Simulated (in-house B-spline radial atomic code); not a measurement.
# Np⁴⁴⁺: binding energies from hole states

Wanted: ΔSCF binding energies of Np⁴⁴⁺.

Method: Dirac-Hartree-Fock, average of configuration, Fermi nucleus, basis-set limit. Code: in-house B-spline radial atomic code version 1.

## Step 1: The system

| Quantity | Value |
| --- | --- |
| element | neptunium (Z = 93) |
| charge | +44 |
| electrons | 49 |
| configuration | [Kr] 4d10 4f3 |
| Hamiltonian | Dirac-Coulomb |
| nucleus | Fermi, rms radius 5.744 fm |

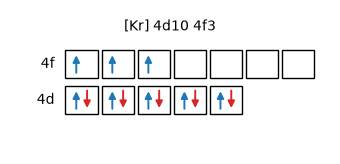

Outer shells as boxes.

The boxes draw the filling by Hund's rule, which heavy ions in jj coupling don't follow; these runs average over all states of the configuration.

Settings, as recorded:

```ini
Z = 93
electrons = 49.0
configuration = [Kr] 4d10 4f3
hamiltonian = dirac
method = hf
spin_polarised = False
nucleus = fermi
rms_radius = 5.743554869145866
mass_number = 237
atomic_mass = 237.04817164
speed_of_light = 137.035999084
```

From the earlier run of the reference: total energy -27642.359426 hartree. Levels, eight at most:

```csv
orbital,occupation,energy (eV),<r> (bohr)
3d5/2,6,-5598.61,0.1373
4s1/2,2,-3246.77,0.3000
4p1/2,2,-3076.67,0.2964
4p3/2,4,-2788.16,0.3249
4d3/2,4,-2518.43,0.3150
4d5/2,6,-2462.04,0.3232
4f5/2,1.28571,-2153.41,0.2957
4f7/2,1.71429,-2137.27,0.2992
```

## Step 2: The 3d5/2 hole

In configurations, a minus sign after the shell means j = l − 1/2 and a plus sign j = l + 1/2; the count of electrons follows.

Changes to the settings of step 1:

```diff
@@ -1,4 +1,4 @@
 Z = 93
-electrons = 49.0
-configuration = [Kr] 4d10 4f3
+electrons = 48.0
+configuration = 1s2 2s2 2p6 3s2 3p6 3d-4 3d+5 4s2 4p6 4d10 4f3
 hamiltonian = dirac
```

Main fields of the result record, rounded:

```text
{
  "status": "converged",
  "iterations": 8,
  "energy [hartree]": {"total": -27437.0999362, "kinetic": 34034.6535177, "nuclear": -67378.8721332, "coulomb": 6290.58447757, "exact_exchange": -383.465798359},
  "breit [hartree]": {"gaunt": 42.73172, "retardation": -4.454177, "frequency_dependence": -1.058358},
  "qed [hartree]": {"self_energy": 35.47781, "uehling": -8.998565, "wichmann_kroll": 0.4849565},
  "total_with_corrections [hartree]": -27372.8792707,
  "orbitals [hartree, bohr; first row names the columns]": [
    ["name", "occ", "eps", "<r>"],
    ["1s1/2", 2.0, -4470.3728, 0.01344],
    ["2s1/2", 2.0, -907.92783, 0.055567],
    ["2p1/2", 2.0, -877.72986, 0.044992],
    ["2p3/2", 4.0, -728.8811, 0.055285],
    ["3s1/2", 2.0, -288.01178, 0.14346],
    ["3p1/2", 2.0, -274.61874, 0.13468],
    ["3p3/2", 4.0, -238.93539, 0.1525],
    ["3d3/2", 4.0, -218.36703, 0.13126],
    ["3d5/2", 5.0, -211.17766, 0.1372],
    ["4s1/2", 2.0, -122.64462, 0.29773],
    ["4p1/2", 2.0, -116.44707, 0.29379],
    ["4p3/2", 4.0, -105.60006, 0.32189],
    ["4d3/2", 4.0, -95.818595, 0.31117],
    ["4d5/2", 6.0, -93.635811, 0.31874],
    ["4f5/2", 1.2857, -82.524136, 0.29059],
    ["4f7/2", 1.7143, -81.819185, 0.29448]
  ],
  "sum_r [bohr^k]": {"-1": 724.6614, "1": 9.332647, "2": 2.716163},
  "energy_minus_base [hartree]": 205.25949,
  "energy_minus_base_with_corrections [hartree]": 205.020578
}
```

Wall time 0.72 s (1 thread, shared host).

energy_minus_base is the energy less that of the reference run.

## Step 3: The 4s hole

Changes to the settings of step 2:

```diff
@@ -2,3 +2,3 @@
 electrons = 48.0
-configuration = 1s2 2s2 2p6 3s2 3p6 3d-4 3d+5 4s2 4p6 4d10 4f3
+configuration = 1s2 2s2 2p6 3s2 3p6 3d10 4s1 4p6 4d10 4f3
 hamiltonian = dirac
```

From the record:

```text
{
  "status": "converged",
  "iterations": 8,
  "energy [hartree]": {"total": -27523.1278437, "kinetic": 34076.035026, "nuclear": -67583.6531442, "coulomb": 6371.87020129, "exact_exchange": -387.379926711},
  "breit [hartree]": {"gaunt": 42.8586, "retardation": -4.475508, "frequency_dependence": -1.062894},
  "qed [hartree]": {"self_energy": 35.30983, "uehling": -8.953417, "wichmann_kroll": 0.4826526},
  "total_with_corrections [hartree]": -27458.9315136,
  "orbitals [hartree, bohr; first row names the columns]": [
    ["name", "occ", "eps", "<r>"],
    ["1s1/2", 2.0, -4467.4747, 0.013439],
    ["2s1/2", 2.0, -904.77374, 0.055588],
    ["2p1/2", 2.0, -874.54942, 0.044997],
    ["2p3/2", 4.0, -725.88291, 0.055316],
    ["3s1/2", 2.0, -286.04086, 0.14396],
    ["3p1/2", 2.0, -272.4996, 0.13509],
    ["3p3/2", 4.0, -237.29912, 0.15296],
    ["3d3/2", 4.0, -216.11559, 0.13186],
    ["3d5/2", 6.0, -209.06073, 0.13711],
    ["4s1/2", 1.0, -122.14226, 0.29877],
    ["4p1/2", 2.0, -115.57034, 0.29522],
    ["4p3/2", 4.0, -104.86523, 0.32355],
    ["4d3/2", 4.0, -95.163078, 0.3131],
    ["4d5/2", 6.0, -93.06011, 0.3212],
    ["4f5/2", 1.2857, -81.896223, 0.29324],
    ["4f7/2", 1.7143, -81.289914, 0.29674]
  ],
  "sum_r [bohr^k]": {"-1": 726.8624, "1": 9.218089, "2": 2.666728},
  "energy_minus_base [hartree]": 119.231582,
  "energy_minus_base_with_corrections [hartree]": 118.968335
}
```

Run time: 0.72 s. Hardware: 1 thread, shared host.

## Step 4: The 4p1/2 hole

Changes to the settings of step 3:

```diff
@@ -2,3 +2,3 @@
 electrons = 48.0
-configuration = 1s2 2s2 2p6 3s2 3p6 3d10 4s1 4p6 4d10 4f3
+configuration = 1s2 2s2 2p6 3s2 3p6 3d10 4s2 4p-1 4p+4 4d10 4f3
 hamiltonian = dirac
```

From the record:

```text
{
  "status": "converged",
  "iterations": 8,
  "energy [hartree]": {"total": -27529.3850222, "kinetic": 34085.0854116, "nuclear": -67596.2525539, "coulomb": 6369.61312708, "exact_exchange": -387.831006966},
  "breit [hartree]": {"gaunt": 42.76467, "retardation": -4.466222, "frequency_dependence": -1.065606},
  "qed [hartree]": {"self_energy": 35.44679, "uehling": -8.987734, "wichmann_kroll": 0.4842926},
  "total_with_corrections [hartree]": -27465.1715093,
  "orbitals [hartree, bohr; first row names the columns]": [
    ["name", "occ", "eps", "<r>"],
    ["1s1/2", 2.0, -4467.7263, 0.013439],
    ["2s1/2", 2.0, -904.93657, 0.055578],
    ["2p1/2", 2.0, -874.57791, 0.045002],
    ["2p3/2", 4.0, -725.99884, 0.055312],
    ["3s1/2", 2.0, -286.18009, 0.14381],
    ["3p1/2", 2.0, -272.43644, 0.13523],
    ["3p3/2", 4.0, -237.36395, 0.15295],
    ["3d3/2", 4.0, -216.13376, 0.13184],
    ["3d5/2", 6.0, -209.11248, 0.1371],
    ["4s1/2", 2.0, -121.82088, 0.299],
    ["4p1/2", 1.0, -115.92045, 0.29496],
    ["4p3/2", 4.0, -105.05004, 0.32332],
    ["4d3/2", 4.0, -95.004213, 0.31324],
    ["4d5/2", 6.0, -93.131548, 0.32109],
    ["4f5/2", 1.2857, -81.855396, 0.29318],
    ["4f7/2", 1.7143, -81.325992, 0.29669]
  ],
  "sum_r [bohr^k]": {"-1": 726.9986, "1": 9.220465, "2": 2.667574},
  "energy_minus_base [hartree]": 112.974404,
  "energy_minus_base_with_corrections [hartree]": 112.728339
}
```

Wall time 0.71 s (1 thread, shared host).

## Step 5: The 4p3/2 hole

Changes to the settings of step 4:

```diff
@@ -2,3 +2,3 @@
 electrons = 48.0
-configuration = 1s2 2s2 2p6 3s2 3p6 3d10 4s2 4p-1 4p+4 4d10 4f3
+configuration = 1s2 2s2 2p6 3s2 3p6 3d10 4s2 4p-2 4p+3 4d10 4f3
 hamiltonian = dirac
```

From the record:

```text
{
  "status": "converged",
  "iterations": 8,
  "energy [hartree]": {"total": -27539.9678205, "kinetic": 34125.5404582, "nuclear": -67656.6075884, "coulomb": 6379.48307631, "exact_exchange": -388.383766636},
  "breit [hartree]": {"gaunt": 42.86222, "retardation": -4.466577, "frequency_dependence": -1.045438},
  "qed [hartree]": {"self_energy": 35.44825, "uehling": -8.994926, "wichmann_kroll": 0.4847418},
  "total_with_corrections [hartree]": -27475.6423843,
  "orbitals [hartree, bohr; first row names the columns]": [
    ["name", "occ", "eps", "<r>"],
    ["1s1/2", 2.0, -4467.2317, 0.013439],
    ["2s1/2", 2.0, -904.64042, 0.055582],
    ["2p1/2", 2.0, -874.37406, 0.044996],
    ["2p3/2", 4.0, -725.66649, 0.05532],
    ["3s1/2", 2.0, -285.94488, 0.14385],
    ["3p1/2", 2.0, -272.33777, 0.1351],
    ["3p3/2", 4.0, -237.08579, 0.15316],
    ["3d3/2", 4.0, -215.93649, 0.13187],
    ["3d5/2", 6.0, -208.86792, 0.13714],
    ["4s1/2", 2.0, -121.71845, 0.29901],
    ["4p1/2", 2.0, -115.65149, 0.29527],
    ["4p3/2", 3.0, -104.99288, 0.32331],
    ["4d3/2", 4.0, -95.106462, 0.31326],
    ["4d5/2", 6.0, -92.900498, 0.32138],
    ["4f5/2", 1.2857, -81.797481, 0.29354],
    ["4f7/2", 1.7143, -81.16079, 0.297]
  ],
  "sum_r [bohr^k]": {"-1": 727.6477, "1": 9.19654, "2": 2.65097},
  "energy_minus_base [hartree]": 102.391605,
  "energy_minus_base_with_corrections [hartree]": 102.257464
}
```

It took 0.73 s on 1 thread, shared host.

## Step 6: The 4d3/2 hole

Changes to the settings of step 5:

```diff
@@ -2,3 +2,3 @@
 electrons = 48.0
-configuration = 1s2 2s2 2p6 3s2 3p6 3d10 4s2 4p-2 4p+3 4d10 4f3
+configuration = 1s2 2s2 2p6 3s2 3p6 3d10 4s2 4p6 4d-3 4d+6 4f3
 hamiltonian = dirac
```

From the record:

```text
{
  "status": "converged",
  "iterations": 8,
  "energy [hartree]": {"total": -27549.8901015, "kinetic": 34136.6808914, "nuclear": -67673.724495, "coulomb": 6376.3812941, "exact_exchange": -389.227792029},
  "breit [hartree]": {"gaunt": 42.91257, "retardation": -4.480515, "frequency_dependence": -1.061058},
  "qed [hartree]": {"self_energy": 35.47346, "uehling": -8.995059, "wichmann_kroll": 0.4847672},
  "total_with_corrections [hartree]": -27485.5187163,
  "orbitals [hartree, bohr; first row names the columns]": [
    ["name", "occ", "eps", "<r>"],
    ["1s1/2", 2.0, -4467.1278, 0.01344],
    ["2s1/2", 2.0, -904.7445, 0.055583],
    ["2p1/2", 2.0, -874.38355, 0.044998],
    ["2p3/2", 4.0, -725.81438, 0.055318],
    ["3s1/2", 2.0, -286.06067, 0.14382],
    ["3p1/2", 2.0, -272.41401, 0.13508],
    ["3p3/2", 4.0, -237.23384, 0.15297],
    ["3d3/2", 4.0, -215.96258, 0.13204],
    ["3d5/2", 6.0, -208.99472, 0.13711],
    ["4s1/2", 2.0, -121.927, 0.29898],
    ["4p1/2", 2.0, -115.5179, 0.29526],
    ["4p3/2", 4.0, -105.01846, 0.32339],
    ["4d3/2", 3.0, -95.153053, 0.313],
    ["4d5/2", 6.0, -93.081158, 0.32122],
    ["4f5/2", 1.2857, -81.718595, 0.2933],
    ["4f7/2", 1.7143, -81.25105, 0.29691]
  ],
  "sum_r [bohr^k]": {"-1": 727.8317, "1": 9.204278, "2": 2.655366},
  "energy_minus_base [hartree]": 92.4693243,
  "energy_minus_base_with_corrections [hartree]": 92.3811321
}
```

Wall time 0.76 s (1 thread, shared host).

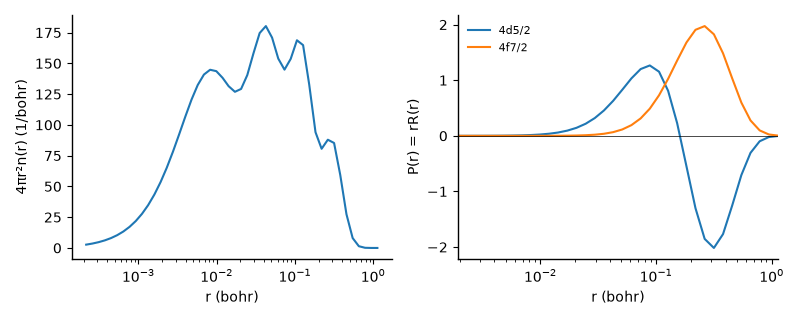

Radial density (left) and the radial functions of 4d5/2, 4f7/2 (right).

On the record's full grid the radial density has clear maxima near r = 0.0082, 0.043, 0.11, 0.26 bohr.

X-ray form factor of the spherical density:

```csv
sinθ/λ (1/Å),f (electrons)
0,48.000
0.1,47.805
0.2,47.227
0.3,46.287
0.4,45.020
0.6,41.690
0.8,37.667
1,33.408
1.4,25.650
1.8,20.092
2.5,14.914
4,9.044
6,5.209
```

## Step 7: The 4d5/2 hole

Changes to the settings of step 6:

```diff
@@ -2,3 +2,3 @@
 electrons = 48.0
-configuration = 1s2 2s2 2p6 3s2 3p6 3d10 4s2 4p6 4d-3 4d+6 4f3
+configuration = 1s2 2s2 2p6 3s2 3p6 3d10 4s2 4p6 4d-4 4d+5 4f3
 hamiltonian = dirac
```

From the record:

```text
{
  "status": "converged",
  "iterations": 8,
  "energy [hartree]": {"total": -27551.9550553, "kinetic": 34143.0166744, "nuclear": -67684.7503539, "coulomb": 6379.12302447, "exact_exchange": -389.344400342},
  "breit [hartree]": {"gaunt": 42.94432, "retardation": -4.480628, "frequency_dependence": -1.059442},
  "qed [hartree]": {"self_energy": 35.46831, "uehling": -8.99494, "wichmann_kroll": 0.4847613},
  "total_with_corrections [hartree]": -27487.5554482,
  "orbitals [hartree, bohr; first row names the columns]": [
    ["name", "occ", "eps", "<r>"],
    ["1s1/2", 2.0, -4467.0075, 0.01344],
    ["2s1/2", 2.0, -904.65009, 0.055584],
    ["2p1/2", 2.0, -874.34656, 0.045001],
    ["2p3/2", 4.0, -725.67854, 0.055318],
    ["3s1/2", 2.0, -286.00121, 0.14383],
    ["3p1/2", 2.0, -272.37489, 0.13509],
    ["3p3/2", 4.0, -237.16406, 0.15297],
    ["3d3/2", 4.0, -215.99012, 0.13186],
    ["3d5/2", 6.0, -208.87854, 0.1373],
    ["4s1/2", 2.0, -121.89606, 0.29902],
    ["4p1/2", 2.0, -115.71627, 0.29527],
    ["4p3/2", 4.0, -104.88421, 0.32351],
    ["4d3/2", 4.0, -95.152937, 0.31322],
    ["4d5/2", 5.0, -93.035439, 0.32115],
    ["4f5/2", 1.2857, -81.816977, 0.2935],
    ["4f7/2", 1.7143, -81.12418, 0.29691]
  ],
  "sum_r [bohr^k]": {"-1": 727.9503, "1": 9.197809, "2": 2.650794},
  "energy_minus_base [hartree]": 90.4043704,
  "energy_minus_base_with_corrections [hartree]": 90.3444002
}
```

Wall time 0.76 s (1 thread, shared host).

## Step 8: The 4f hole

Changes to the settings of step 7:

```diff
@@ -2,3 +2,3 @@
 electrons = 48.0
-configuration = 1s2 2s2 2p6 3s2 3p6 3d10 4s2 4p6 4d-4 4d+5 4f3
+configuration = 1s2 2s2 2p6 3s2 3p6 3d10 4s2 4p6 4d10 4f2
 hamiltonian = dirac
```

From the record:

```text
{
  "status": "converged",
  "iterations": 8,
  "energy [hartree]": {"total": -27563.6536727, "kinetic": 34155.5220802, "nuclear": -67705.3715959, "coulomb": 6378.35068069, "exact_exchange": -392.154837681},
  "breit [hartree]": {"gaunt": 43.00075, "retardation": -4.489715, "frequency_dependence": -1.060531},
  "qed [hartree]": {"self_energy": 35.4717, "uehling": -8.994599, "wichmann_kroll": 0.4847432},
  "total_with_corrections [hartree]": -27499.2040668,
  "orbitals [hartree, bohr; first row names the columns]": [
    ["name", "occ", "eps", "<r>"],
    ["1s1/2", 2.0, -4466.7808, 0.01344],
    ["2s1/2", 2.0, -904.54091, 0.055591],
    ["2p1/2", 2.0, -874.17713, 0.045007],
    ["2p3/2", 4.0, -725.59162, 0.055329],
    ["3s1/2", 2.0, -286.16644, 0.14385],
    ["3p1/2", 2.0, -272.51056, 0.13512],
    ["3p3/2", 4.0, -237.33168, 0.153],
    ["3d3/2", 4.0, -216.08722, 0.13189],
    ["3d5/2", 6.0, -209.04352, 0.13714],
    ["4s1/2", 2.0, -122.06576, 0.29886],
    ["4p1/2", 2.0, -115.81789, 0.29511],
    ["4p3/2", 4.0, -105.09843, 0.32324],
    ["4d3/2", 4.0, -95.203805, 0.31303],
    ["4d5/2", 6.0, -93.101777, 0.32111],
    ["4f5/2", 0.85714, -81.95409, 0.29307],
    ["4f7/2", 1.1429, -81.348421, 0.29656]
  ],
  "sum_r [bohr^k]": {"-1": 728.172, "1": 9.219548, "2": 2.666715},
  "energy_minus_base [hartree]": 78.705753,
  "energy_minus_base_with_corrections [hartree]": 78.6957816
}
```

Run time: 0.7 s. Hardware: 1 thread, shared host.

## Step 9: Results

| hole | ΔSCF (eV) | with Breit, QED, recoil (eV) | −ε of the parent (eV) | −ε less ΔSCF (eV) |
| --- | --- | --- | --- | --- |
| 3d5/2 | 5585.40 | 5578.89 | 5598.61 | 13.22 |
| 4s | 3244.46 | 3237.29 | 3246.77 | 2.32 |
| 4p1/2 | 3074.19 | 3067.49 | 3076.67 | 2.48 |
| 4p3/2 | 2786.22 | 2782.57 | 2788.16 | 1.95 |
| 4d3/2 | 2516.22 | 2513.82 | 2518.43 | 2.21 |
| 4d5/2 | 2460.03 | 2458.40 | 2462.04 | 2.01 |
| 4f | 2141.69 | 2141.42 | - | - |

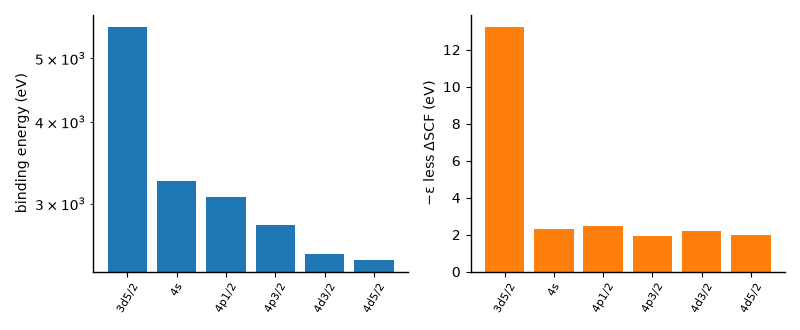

Binding energies (left) and their distance from the parent's orbital energies (right).

**Reading.** Koopmans' values overshoot, as they freeze the orbitals; relaxation lowers the cost by 13.2 eV for 3d5/2 and 2.01 eV for 4d5/2. A dash stands where an open shell is averaged over j, so that no single parent level belongs to the hole. Values are for the free ion, measured from the vacuum level.
